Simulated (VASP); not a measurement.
# Lattice of TiNCl across functionals and dispersion corrections, part 2 of 2

Aim: relax TiNCl at several levels and hold each cell against experiment. The start is a cell from a database of measured crystal structures.

VASP 6.6.1, plane waves and PAW; the level of theory is named at each step.

Still holding for the runs below: This run has no spin polarisation, although Ti can carry a moment.

So far. Step 5 (Relaxation with r2SCAN + rVV10): It ends at 16.62 Å³/atom, -0.4 % from the start, with -0.05 GPa left. The conventional cell has a = 3.257, b = 3.930 and c = 7.790 Å. Against plain r2SCAN, the dispersion term moves a by -0.2 %, b by -0.2 % and c by -3.3 %. Step 6 (Relaxation with BLYP + D3(BJ)): It ends at 16.09 Å³/atom, -3.5 % from the start, with -0.02 GPa left. The conventional cell has a = 3.264, b = 3.928 and c = 7.530 Å.

### Step 7. Relaxation with AM05

This step: AM05; plane waves and PAW (Ti_sv, N, Cl) (VASP 6.6.1).

AM05 is built from the electron gas and the surface model, and does well on lattice constants.

INCAR reads:

```
SYSTEM = TiNCl
PREC = Accurate
ENCUT = 560
EDIFF = 1E-06
NELM = 100
ISMEAR = -1
SIGMA = 0.05
LREAL = .FALSE.
ALGO = Normal
GGA = AM
NBANDS = 30
LASPH = .TRUE.
LORBIT = 11
LWAVE = .FALSE.
LCHARG = .FALSE.
KPAR = 4
IBRION = 2
NSW = 60
ISIF = 3
EDIFFG = -0.01
```

POSCAR reads:

```
TiNCl
1.0
    3.2580000000      0.0000000000      0.0000000000
    0.0000000000      3.9370000000      0.0000000000
    0.0000000000      0.0000000000      7.8030000000
Ti N Cl
2 2 2
Direct
    0.0000000000      0.5000000000      0.1000000000
    0.5000000000      0.0000000000      0.9000000000
    0.5000000000      0.5000000000      0.9500000000
    0.0000000000      0.0000000000      0.0500000000
    0.5000000000      0.5000000000      0.3300000000
    0.0000000000      0.0000000000      0.6700000000
```

KPOINTS reads:

```
Automatic mesh
0
Gamma
7 6 3
0 0 0
```

PAW data sets: Ti_sv, N and Cl (PBE family, release 64).

On the command line:

```bash
mpirun -np 4 vasp_std
```

The job ended after 3.4 min (4 MPI ranks of AMD EPYC 9R45, shared host; peak memory 1.1 GiB; 14 min of CPU time).

The bonds form layers, held to each other by dispersion, which AM05 lacks, so the spacing between them is unreliable. After so large a change of volume the plane waves of the start cell no longer fit, so the final stress carries a basis-set error.

It ends at 18.65 Å³/atom, +11.8 % from the start, with -0.05 GPa left. The conventional cell has a = 3.241, b = 3.928 and c = 8.793 Å.

### Step 8. Relaxation with optB88-vdW

This step: optB88-vdW; plane waves and PAW (Ti_sv, N, Cl) (VASP 6.6.1).

optB88-vdW pairs nonlocal correlation with a B88-type exchange refitted to the binding of molecular dimers.

INCAR, as its differences from that of step 7:

```diff
@@ -9,5 +9,9 @@
 ALGO = Normal
-GGA = AM
+GGA = BO
+AGGAC = 0
+LUSE_VDW = .TRUE.
+PARAM1 = 0.1833333333
+PARAM2 = 0.22
+LASPH = .TRUE.
 NBANDS = 30
-LASPH = .TRUE.
 LORBIT = 11
```

POSCAR is that of step 7.

KPOINTS is that of step 7.

On the command line:

```bash
mpirun -np 4 vasp_std
```

It took 8.6 min on 4 MPI ranks; peak memory 2.1 GiB; 34 min of CPU time.

It ends at 16.73 Å³/atom, +0.3 % from the start, with 0.01 GPa left. The conventional cell has a = 3.269, b = 3.948 and c = 7.778 Å.

### Step 9. The cells as a table

This step: relaxed cells at several levels; plane waves and PAW (VASP 6.6.1).

This step runs nothing: it gathers the runs above.

Lengths are those of the conventional cell; cost is the wall time of each run, as given at its step, times its ranks, without the set-up around it. Results by level, by row:

```
         level  volume (Å³/atom)  change from the start (%)  a (Å)  b (Å)  c (Å)  cost (core minutes)
           LDA             15.73                       -5.7  3.209  3.896  7.546                 15.1
        PBEsol             17.18                          3  3.235  3.926  8.116                 11.9
        r2SCAN             17.25                        3.4  3.263  3.937  8.053                 53.9
r2SCAN + rVV10             16.62                       -0.4  3.257   3.93   7.79                 72.5
 BLYP + D3(BJ)             16.09                       -3.5  3.264  3.928   7.53                 27.1
          AM05             18.65                       11.8  3.241  3.928  8.793                 13.7
    optB88-vdW             16.73                        0.3  3.269  3.948  7.778                 34.5
```

### Step 10. Summary of results

| Property | Result |
| --- | --- |
| volume, LDA | 15.73 Å³/atom |
| volume, PBEsol | 17.18 Å³/atom |
| volume, r2SCAN | 17.25 Å³/atom |
| volume, r2SCAN + rVV10 | 16.62 Å³/atom |
| volume, BLYP + D3(BJ) | 16.09 Å³/atom |
| volume, AM05 | 18.65 Å³/atom |
| volume, optB88-vdW | 16.73 Å³/atom |

What this shows: For TiNCl the levels give volumes between 15.73 Å³/atom (LDA) and 18.65 Å³/atom (AM05), a spread of 18.6 %, while the cost of the finished runs spans a factor of 6.1. Within 1 % of experiment on every length: r2SCAN + rVV10 and optB88-vdW. The nearest, r2SCAN + rVV10, took 2.1 times the core time of optB88-vdW and lowers the largest miss from 0.41 to 0.19 %. Thermal and zero-point expansion, often some tenths of a per cent in length, bear on this order: with the measured lengths lowered by an assumed 0.4 % the nearest is still r2SCAN + rVV10. The costs hold the number of ionic steps as well as the price of the functional. Adding rVV10 to r2SCAN changes the volume by -3.6 % (a by -0.2 %, b by -0.2 % and c by -3.3 %). The bonds form layers, and the correction acts mostly on one axis: the spacing that dispersion holds. Within 0.02 Å all end in space group Pmmn; the runs can't lower the symmetry of the start. Magnetism was not tested. Each is a single relaxation on the plane waves of the start cell, so larger changes of volume carry a basis-set error that was not tested here.

Computed beside measured:

```
                                                       quantity  measured             LDA          PBEsol          r2SCAN  r2SCAN + rVV10   BLYP + D3(BJ)             AM05      optB88-vdW
lattice constant a (our axis b, matched by order of length) (Å)    3.9373  3.896 (-1.0 %)  3.926 (-0.3 %)  3.937 (+0.0 %)  3.930 (-0.2 %)  3.928 (-0.2 %)   3.928 (-0.2 %)  3.948 (+0.3 %)
lattice constant b (our axis a, matched by order of length) (Å)    3.2554  3.209 (-1.4 %)  3.235 (-0.6 %)  3.263 (+0.2 %)  3.257 (+0.1 %)  3.264 (+0.3 %)   3.241 (-0.4 %)  3.269 (+0.4 %)
                                         lattice constant c (Å)    7.7997  7.546 (-3.3 %)  8.116 (+4.1 %)  8.053 (+3.3 %)  7.790 (-0.1 %)  7.530 (-3.5 %)  8.793 (+12.7 %)  7.778 (-0.3 %)
```

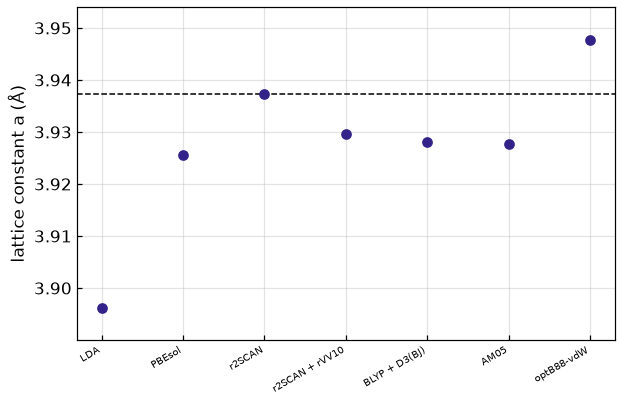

The lattice constant a by level; the dashed line is the measured value.

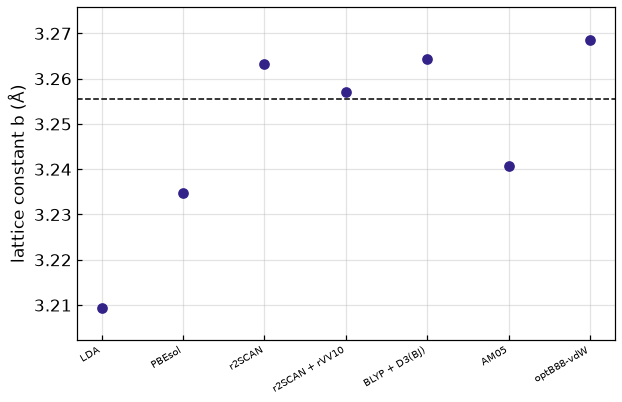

The lattice constant b by level; the dashed line is the measured value.

Measured values from arxiv:1908.10978 (2019).

Verdict: For the lattice constant a, of the levels listed nearest comes r2SCAN (+0.0 %, good agreement) and farthest LDA (-1.0 %, fair agreement). For the lattice constant b, of the levels listed nearest comes r2SCAN + rVV10 (+0.1 %, good agreement) and farthest LDA (-1.4 %, fair agreement). For the lattice constant c, of the levels listed nearest comes r2SCAN + rVV10 (-0.1 %, good agreement) and farthest AM05 (+12.7 %, a clear miss). The grades are ours: good and fair within 0.7 and 1.5 % for the lattice constant a, 0.7 and 1.5 % for the lattice constant b and 0.8 and 2 % for the lattice constant c. Zero-point motion and thermal expansion are not in the computed lattice constants.

[Lines on the potential files, build, host, timing and source positions are cut from VASP's logs without a mark.]

[Logs are printed without paths, hosts, clocks, repeated set-up lines and the standing remarks that a program may print on its own settings, such as how far it seeks lower states.]

[Hosts, paths, dates, database ids (printed as entryN), source tags and the programs' standing remarks are cut or masked in the printed files.]

[A measured line is paired with the nearest computed mode of its activity, which favours agreement.]

[In band tables of VASP the shares of atoms and orbitals are scaled to a sum of 1 inside the atoms' spheres.]
